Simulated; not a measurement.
# Bands of CaS along high-symmetry lines by LDA, PBEsol and PBE

Oldhamite (CaS) in the cubic space group Fm3̄m, with a = 5.686 Å. The same cell and path were run with LDA, PBEsol and PBE. Each set has its zero at its own valence-band top.

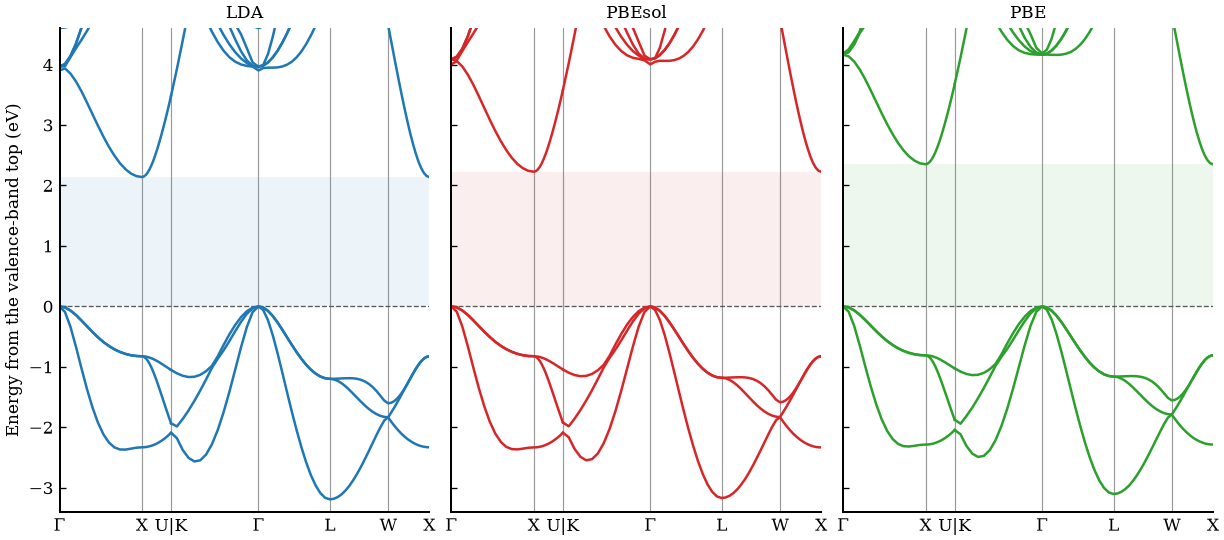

| functional | gap on the path (eV) | smallest vertical gap (eV) | valence top | conduction bottom |
| --- | --- | --- | --- | --- |
| LDA | 2.14 | 2.96 | Γ | X |
| PBEsol | 2.23 | 3.05 | Γ | X |
| PBE | 2.35 | 3.16 | Γ | X |

PBE gives the widest gap on this path, 2.35 eV, and LDA the narrowest, 2.14 eV: 0.21 eV apart. Both band edges stay at the same points.

Values given without a source come from calculations.

Measured cost of the runs behind these results (SCF, bands and DOS, CaS, 2 atoms, k-mesh 8×8×8, cutoff 420 eV, dense mesh 14×14×14), all on 4 threads of Intel Xeon Platinum 8375C at 2.90GHz (Ice Lake), shared host:

| level | wall time |
| --- | --- |
| PBE | 3 s |
| PBEsol | 1.2 s |
| LDA | 1.2 s |
